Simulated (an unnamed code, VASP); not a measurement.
## CdSe (Cadmoselite) in two plane-wave programs

One calculation is typed for both programs; each brings its own data sets and cutoff. How far apart do they land? The cell is taken from a series of runs on this material, whose earlier steps may have relaxed or scaled it; both programs get it as it stands.

Method: plane waves, with VASP 6.6.1 beside it; single point at PBEsol, in the unnamed code.

### 1. The starting structure

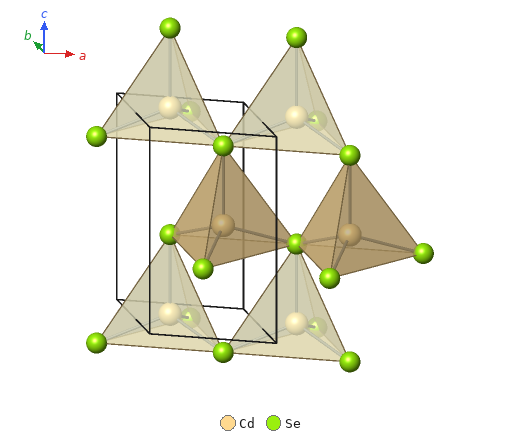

The starting structure, seen slightly off an axis (cadmium orange, selenium green). 2×1×1 cells are drawn. Some periodic images of atoms are drawn too.

As a file:

```
Cd Se
1.0
     4.30000    0.00000    0.00000
    -2.15000    3.72391    0.00000
     0.00000    0.00000    7.02000
Cd Se
2 2
Direct
  0.66667 0.33333 0.50000
  0.33333 0.66667 0.00000
  0.66667 0.33333 0.88500
  0.33333 0.66667 0.38500
```

### 2. VASP: single point, PBEsol

A single point gives forces, pressure and levels at one fixed geometry, so differences don't come from the geometry; what else differs is listed under the comparison.

Lines of VASP's logs that name or quote its potential files are left out.

The input, INCAR:

```
SYSTEM = CdSe
PREC = Accurate
ENCUT = 400
EDIFF = 1E-06
NELM = 100
ISMEAR = -1
SIGMA = 0.05
LREAL = .FALSE.
ALGO = Normal
GGA = PS
NBANDS = 24
LORBIT = 11
LWAVE = .FALSE.
LCHARG = .FALSE.
KPAR = 2
ISIF = 2
```

The input, POSCAR:

```
CdSe
1.0
    4.3000000000      0.0000000000      0.0000000000
   -2.1500000000      3.7239092363      0.0000000000
    0.0000000000      0.0000000000      7.0200000000
Cd Se
2 2
Direct
    0.6666666667      0.3333333333      0.5000000000
    0.3333333333      0.6666666667      0.0000000000
    0.6666666667      0.3333333333      0.8850000000
    0.3333333333      0.6666666667      0.3850000000
```

The input, KPOINTS:

```
Automatic mesh
0
Gamma
6 6 3
0 0 0
```

Potentials, in the order of the species: Cd and Se (PBE family, release 64).

Started as:

```sh
> mpirun -np 2 vasp_std
```

Numbers of over 12 decimals in the logs are rounded to 6 here.

The program printed:

```text
[banner, memory and clock lines left out]
running    2 mpi-ranks, on    1 nodes
 distrk:  each k-point on    1 cores,    2 groups
 distr:  one band on    1 cores,    1 groups

 POSCAR found type information on POSCAR CdSe
 POSCAR found :  2 types and       4 ions
|                                                                             |
|               ----> ADVICE to this user running VASP <----                  |
|                                                                             |
|     You enforced a specific xc type in the INCAR file but a different       |
|     [... a line on the potential file left out ...]
|     I HOPE YOU KNOW WHAT YOU ARE DOING!                                     |
|                                                                             |

 LDA part: xc-table for (Slater+PW92), standard interpolation
 POSCAR, INCAR and KPOINTS ok, starting setup
 FFT: planning ... GRIDC
 FFT: planning ... GRID_SOFT
 FFT: planning ... GRID
 WAVECAR not read
 entering main loop
       N       E                     dE             d eps       ncg     rms          rms(c)
DAV:   1     0.209071719826E+03    0.20907E+03   -0.15119E+04   672   0.110E+03
DAV:   2    -0.289364123122E+01   -0.21197E+03   -0.20715E+03   760   0.302E+02
DAV:   3    -0.130204029165E+02   -0.10127E+02   -0.10095E+02   840   0.676E+01
DAV:   4    -0.130875067691E+02   -0.67104E-01   -0.67090E-01   720   0.533E+00
DAV:   5    -0.130880295921E+02   -0.52282E-03   -0.52277E-03   864   0.428E-01    0.855E+00
DAV:   6    -0.123623371675E+02    0.72569E+00   -0.15440E+00   864   0.131E+01    0.680E+00
DAV:   7    -0.123245127470E+02    0.37824E-01   -0.53020E-01   768   0.393E+00    0.282E+00
DAV:   8    -0.123205016205E+02    0.40111E-02   -0.60144E-02   728   0.266E+00    0.358E-01
DAV:   9    -0.123199057517E+02    0.59587E-03   -0.82315E-03   784   0.113E+00    0.111E-01
DAV:  10    -0.123199471227E+02   -0.41371E-04   -0.80055E-04   744   0.311E-01    0.638E-02
DAV:  11    -0.123200105456E+02   -0.63423E-04   -0.17712E-04   728   0.945E-02    0.231E-02
DAV:  12    -0.123199960641E+02    0.14481E-04   -0.77077E-05   824   0.960E-02    0.848E-03
DAV:  13    -0.123199985120E+02   -0.24479E-05   -0.11193E-05   760   0.188E-02    0.757E-03
DAV:  14    -0.123199977930E+02    0.71897E-06   -0.20978E-06   640   0.111E-02
   1 F= -.12319998E+02 E0= -.12319962E+02  d E =-.708642E-04
```

OUTCAR, selected parts (step 2):

```text
ion  position               nearest neighbor table
   1  0.667  0.333  0.500-   4 2.61   4 2.61   4 2.61   3 2.70
   2  0.333  0.667  0.000-   3 2.61   3 2.61   3 2.61   4 2.70
   3  0.667  0.333  0.885-   2 2.61   2 2.61   2 2.61   1 2.70
   4  0.333  0.667  0.385-   1 2.61   1 2.61   1 2.61   2 2.70

  LATTYP: Found a hexagonal cell.
 ALAT       =     4.3000000000
 C/A-ratio  =     1.6325581395

 Subroutine GETGRP returns: Found 12 space group operations
 (whereof  6 operations were pure point group operations)

The static configuration has the point symmetry C_3v.
 The point group associated with its full space group is C_6v.

 Found     14 irreducible k-points:

   k-points           NKPTS =     14   k-points in BZ     NKDIM =     14   number of bands    NBANDS=     24

   dimension x,y,z NGX =    28 NGY =   28 NGZ =   48
   dimension x,y,z NGXF=    56 NGYF=   56 NGZF=   96

   ENCUT  =  400.0 eV  29.40 Ry    5.42 a.u.   7.01  7.01 11.45*2*pi/ulx,y,z

   NELECT =      36.0000    total number of electrons

 k-points in reciprocal lattice and weights: Automatic mesh
   0.00000000  0.00000000  0.00000000       0.009
   0.16666667 -0.00000000  0.00000000       0.056
   0.33333333 -0.00000000  0.00000000       0.056
   0.50000000 -0.00000000  0.00000000       0.028
   0.16666667  0.16666667  0.00000000       0.056
   0.33333333  0.16666667  0.00000000       0.111
   0.33333333  0.33333333  0.00000000       0.019
   0.00000000  0.00000000  0.33333333       0.019
   0.16666667 -0.00000000  0.33333333       0.111
[...]
0.33333333  0.16666667  0.33333333       0.222
   0.33333333  0.33333333  0.33333333       0.037

 average (electrostatic) potential at core
       1 -39.8831       2 -39.8831       3 -56.4134       4 -56.4134

 E-fermi :   1.1261

 k-point     1 :       0.0000    0.0000    0.0000
  band No.  band energies     occupation
    ...
     14       0.0806      2.00000
     15       0.0806      2.00000
     16       0.7989      1.99712
     17       0.8098      1.99643
     18       0.8098      1.99643
     19       1.3860      0.01098
     20       2.8189      0.00000
     21       6.6015      0.00000
     22       6.6015      0.00000
     23       6.8600      0.00000
    ...

 k-point     2 :       0.1667   -0.0000    0.0000
  band No.  band energies     occupation
    ...
     14      -1.0284      2.00000
     15      -0.6551      2.00000
     16      -0.2588      2.00000
     17       0.5903      1.99996
     18       0.6092      1.99994
     19       2.7433      0.00000
     20       3.8277      0.00000
     21       5.9850      0.00000
     22       6.9218      0.00000
     23       7.0325      0.00000
    ...

 k-point     3 :       0.3333   -0.0000    0.0000
  band No.  band energies     occupation
    ...
     14      -2.3182      2.00000
     15      -1.8787      2.00000
     16      -0.8253      2.00000
     17       0.0279      2.00000
     18       0.1663      2.00000
     19       3.7311      0.00000
     20       4.1260      0.00000
     21       5.8109      0.00000
     22       6.5606      0.00000
     23       7.4031      0.00000
    ...

  Total        0.5405777      0.5405777     -0.7960844      0.0000000      0.0000000      0.0000000
  in kB        7.7048471      7.7048471    -11.3465823      0.0000000      0.0000000      0.0000000
  external PRESSURE =       1.3543706 kB  Pullay stress =       0.0000000 kB

  energy-cutoff  :      400.00
  volume of cell :      112.41
      direct lattice vectors                 reciprocal lattice vectors
     4.300000000  0.000000000  0.000000000     0.232558140  0.134267504  0.000000000
    -2.150000000  3.723909236  0.000000000     0.000000000  0.268535009  0.000000000
     0.000000000  0.000000000  7.020000000     0.000000000  0.000000000  0.142450142

 POSITION                                       TOTAL-FORCE (eV/Angst)
 -----------------------------------------------------------------------------------
      2.15000      1.24130      3.51000        -0.000000      0.000000      0.275289
     -0.00000      2.48261      0.00000         0.000000     -0.000000      0.275289
      2.15000      1.24130      6.21270         0.000000     -0.000000     -0.275289
     -0.00000      2.48261      2.70270        -0.000000     -0.000000     -0.275289
 -----------------------------------------------------------------------------------
    total drift:                               -0.000000     -0.000000      0.000144

  FREE ENERGIE OF THE ION-ELECTRON SYSTEM (eV)
  ---------------------------------------------------
  free  energy   TOTEN  =       -12.3199977930 eV

  energy  without entropy=      -12.3199269288  energy(sigma->0) =      -12.31996236

 total charge
# of ion       s       p       d       tot
------------------------------------------
    1        0.448   0.318   9.547  10.314
    2        0.448   0.318   9.547  10.314
    3        1.445   2.382   0.023   3.849
    4        1.445   2.382   0.023   3.849
--------------------------------------------------
tot          3.786   5.400  19.140  28.326

[... 3 further parts left out ...]
```

The run ends at a pressure of 0.14 GPa, with forces up to 0.28 eV/Å.

### 3. The unnamed code: single point, PBEsol

The unnamed code runs on its default PAW (the set named soft_2) files.

The same cell, functional, mesh and smearing now go to the unnamed code, which takes its cutoff from its data sets.

The input, input.yaml:

```yaml
crystal:
  lattice:
    - [4.3, 0.0, 0.0]
    - [-2.15, 3.7239092363, 0.0]
    - [0.0, 0.0, 7.02]
  atoms:
    - { symbol: Cd, position: [0.6666666667, 0.3333333333, 0.5] }
    - { symbol: Cd, position: [0.3333333333, 0.6666666667, 0.0] }
    - { symbol: Se, position: [0.6666666667, 0.3333333333, 0.885] }
    - { symbol: Se, position: [0.3333333333, 0.6666666667, 0.385] }
kpoints:
  mp_grid: { grid: [6, 6, 3] }
scf:
  occupations: { method: fermi_dirac, width: 0.05 }
hamiltonian:
  xc: pbesol
  pseudopotentials: { kind: paw }
output:
  forces: true
  stress: true
  populations: true
```

Started as:

```sh
> dft run input.yaml --threads 8 --pin off --max-ram 20480MiB --backend cpu --events-out ev --progress --plain --runs-dir out
```

The program printed:

```text
Engine: dft, aarch64-unknown-linux-gnu
Pseudopotentials: kind: paw
Pseudopotential: Cd, paw, valence charge 20, recommended cutoff 420 eV (normal), Cd.paw
Pseudopotential: Se, paw, valence charge 16, recommended cutoff 420 eV (normal), Se.paw
Functional definition: PBEsol
  exchange = pbesol_x
  correlation = pbesol_c
Crystal: 4 atoms, lattice volume = 112.410 Å³
Basis set: ecut = 420 eV, 2189 PW (Γ), exchange–correlation on 60×60×96 points (8 copies of the dense FFT grid, shifted against one another)
Bands: 44, of which v1, the nominal top of the filled ones, is band 36 counted from 1 (35 counted from 0)
Symmetry: 12 space group operations
Space group: P63mc (ITA 186), of the structure as read, at distance tolerance 4.8e-5 Å
k-points: 14 of 108 (time reversal used)
Non-local potential: Cd, projectors of the file, l = 0: 3, l = 1: 2, l = 2: 2, l = 3: 1
Non-local potential: Se, projectors of the file, l = 0: 2, l = 1: 2, l = 2: 3, l = 3: 1
PAW form: soft (Blöchl's): semilocal exchange-correlation on the pseudo side does not see the compensation charge
PAW frozen core: Cd, regenerated for the run's functional, and the local potential with it (the file was generated under x = pbe(κ = 0.804, μ = 0.219515), c = pbe(β = 0.066725))
PAW frozen core: Se, regenerated for the run's functional, and the local potential with it (the file was generated under x = pbe(κ = 0.804, μ = 0.219515), c = pbe(β = 0.066725))
PAW one-centre angular grid: Cd, 590 points (default); XC on 64 Gauss nodes
PAW one-centre angular grid: Se, 590 points (default); XC on 64 Gauss nodes
Initial density: superposition of atomic densities (neutral atoms: chi_scale 0, normalization atom), corrected by the library's trained network
Initial wavefunctions: pseudopotential atomic-orbital guess
Functional: x = pbesol(κ = 0.804, μ = 0.123457), c = pbesol(β = 0.046)
SCF iter   1: F=—  HF=-27218.796671 eV  |F-HF|=—  |Δ(HF+E_count)|=         —  Δρ=4.17e-3  dr2=2.28e-2  ethr=1.77e-3  ⟨swp⟩=6.5  Hψ=2268  notcnv=0  defer=12
preconditioner: auto → Resta (q_TF=auto, 2.533 Å⁻¹)  ε∞=4.1  [insulator: Δε(μ)=0.537 eV  Ē_g=12.014 eV  σ=0.050 eV  W_gap=0.99  n_scr=34 (ndim 8)  ℏωp=21.0 eV  f_vac=0.201  D(μ)=0.01/eV (n_scr^D=0)  ε∞_Penn≈4.1]
SCF iter   2: F=—  HF=-27218.790877 eV  |F-HF|=—  |Δ(HF+E_count)|=   5.79e-3  Δρ=1.59e-3  dr2=4.28e-3  ethr=3.16e-5  ⟨swp⟩=2.0  Hψ=1018  notcnv=0  defer=33
SCF iter   3: F=—  HF=-27218.790123 eV  |F-HF|=—  |Δ(HF+E_count)|=   7.54e-4  Δρ=5.27e-4  dr2=4.53e-4  ethr=5.94e-6  ⟨swp⟩=2.0  Hψ=816  notcnv=0  defer=33
SCF iter   4: F=—  HF=-27218.790254 eV  |F-HF|=—  |Δ(HF+E_count)|=   1.31e-4  Δρ=1.66e-4  dr2=4.73e-5  ethr=6.29e-7  ⟨swp⟩=2.0  Hψ=826  notcnv=0  defer=33
SCF iter   5: F=—  HF=-27218.790372 eV  |F-HF|=—  |Δ(HF+E_count)|=   1.18e-4  Δρ=6.17e-5  dr2=4.72e-6  ethr=6.56e-8  ⟨swp⟩=2.0  Hψ=821  notcnv=0  defer=33
SCF iter   6: F=—  HF=-27218.790377 eV  |F-HF|=—  |Δ(HF+E_count)|=   5.26e-6  Δρ=2.34e-5  dr2=7.26e-7  ethr=6.55e-9  ⟨swp⟩=2.1  Hψ=1046  notcnv=0  defer=33
SCF iter   7: F=-27218.790378 eV  HF=-27218.790378 eV  |F-HF|=1.26e-7  |Δ(HF+E_count)|=   1.28e-6  Δρ=5.36e-6  dr2=4.84e-8  ethr=1.39e-10  ⟨swp⟩=7.4  Hψ=2771  notcnv=0
SCF 1 converged in 7 iterations: F = -27218.790378 eV  dr2 = 4.84e-8
  greatest PAW one-centre occupation: 1.000 electrons in one spin orbital (limit 2), on the Cd atom at site 1 (counted from 0), in its partial waves of l = 0
SCF converged after 7 iterations
Free energy (F): -27218.790378 eV
Harris-Foulkes:  -27218.790378 eV  (|F-HF|=1.26e-7)
Internal energy: -27218.790308 eV  (E = F + TS)
E sigma→0 (E₀):  -27218.790343 eV
Entropy (-TS):   -0.000071 eV (-0.018 meV/atom)
Fermi energy:    7.661949 eV
--- Per-component energies (eV) ---
  E_band       = -1788.602309
  E_kinetic    = 1247.273677
  E_local      = -12783.456464  (includes V_loc(G=0)·N_el)
  E_nonlocal   = -1112.134216
  E_hartree    = 6070.635787
  E_xc         = -557.153303
  E_vxc        = -637.717820  (∫ρ·V_xc dr)
  E_paw        = -11763.652682  (= ΣΔE_a)
  E_vpaw       = -643.848071  (= ΣTr[D̂ρ^β])
  E_aug_tail   = -0.001159  (compensation charges beyond the density's cutoff)
  E_ewald      = -8323.002769
  E_core_change = 2.700820  (= ΣΔE_core)
  E_smearing   = -0.000071  (= −TS)
  E_closure    = 0.000000  (closes the sum)
  Σ components = -27218.790378   (vs F -27218.790378, Δ=0.00e0)
--- Forces (eV/Å), atoms counted from 1 ---
  atom   1  Cd     0.00000000     0.00000000     0.26496258
  atom   2  Cd     0.00000000    -0.00000000     0.26496258
  atom   3  Se     0.00000000     0.00000000    -0.26494156
  atom   4  Se     0.00000000    -0.00000000    -0.26494156
  max |Σ_I F_I| component: 4.20e-5 eV/Å
--- Stress (GPa, compression-positive) ---
        0.771156       0.000000       0.000000
        0.000000       0.771156      -0.000000
        0.000000       0.000000      -1.049965
  P = ⅓ Tr σ = 0.1641 GPa (1.641 kbar)
--- Band table (eV; the first three rows and the last of 14) ---
  k-point 0: bands = [... 32 lower, 6.6199, 7.3335, 7.3457, 7.3457, 7.9222, 9.3617, 13.1563, 13.1563, ... 4 higher]
  k-point 1: bands = [... 32 lower, 6.7903, 6.7903, 7.1523, 7.1523, 9.2984, 9.5307, 12.8334, 13.3105, ... 4 higher]
  k-point 2: bands = [... 32 lower, 5.8864, 6.2820, 7.1270, 7.1449, 9.2752, 10.3674, 12.5279, 13.4697, ... 4 higher]
  k-point 13: bands = [... 32 lower, 4.5172, 5.1572, 6.0876, 6.0876, 11.3297, 11.3297, 12.3843, 13.5478, ... 4 higher]
--- Löwdin populations: 4 sites ---
  site symbol       q [e]
     0     Cd     18.7746
     1     Cd     18.7746
     2     Se     17.0272
     3     Se     17.0272
  spilling = 0.005505 (of n_electrons = 72.000000)
```

The job ended after 1.4 s (8 threads of Arm Neoverse V1, shared host; peak memory 0.52 GiB).

In the SCF lines HF is the Harris–Foulkes energy and dr2 the Hartree energy of the density residual, in eV; the loop may stop once dr2 is under the threshold and the program's other checks hold. Hψ counts applications of the Hamiltonian.

The run ends at a pressure of 0.16 GPa, with forces up to 0.26 eV/Å.

### 4. Side by side

Known differences besides the PAW data sets themselves: the data sets hold 72 valence electrons in the unnamed code (default PAW (the set named soft_2) files) and 36 in VASP; the cutoff is 420 eV in the unnamed code and 400 eV in VASP; the unnamed code makes its cores anew for this functional, VASP keeps those of its PBE data sets; VASP leaves aspherical gradient terms in its spheres out (LASPH is not set), the unnamed code keeps them. Total energies have different zeros and are not compared.

Compared:

```
              quantity  unnamed  VASP  difference
        pressure (GPa)    0.16   0.14       +0.03
gap on the k mesh (eV)   0.577  0.576       0.000
```

Forces (eV/Å; atoms numbered as in POSCAR):

```
atom       unnamed x, y, z          VASP x, y, z
 Cd1   0.000, 0.000, 0.265   0.000, 0.000, 0.275
 Cd2   0.000, 0.000, 0.265   0.000, 0.000, 0.275
 Se3  0.000, 0.000, -0.265  0.000, 0.000, -0.275
 Se4  0.000, 0.000, -0.265  0.000, 0.000, -0.275
```

The forces differ by 6.0 meV/Å r.m.s., which is 3.8 % of the r.m.s. force of 0.16 eV/Å (both taken over all components).

### 5. What came out

| Quantity | Value |
| --- | --- |
| r.m.s. force difference (single point, PBEsol) | 6.0 meV/Å |

What this shows: The r.m.s. force difference is 6.0 meV/Å (single point, PBEsol), within the 12 meV/Å picked in this series as the mark of a large difference. How closely two codes agree says nothing of how well the functional describes the real material.

[Lines on the potential files, build, host, timing and source positions are cut from VASP's logs without a mark.]

[Logs are printed without paths, hosts, clocks, repeated set-up lines and the standing remarks that a program may print on its own settings, such as how far it seeks lower states.]

[Hosts, paths, dates, database ids (printed as entryN), source tags and the programs' standing remarks are cut or masked in the printed files.]
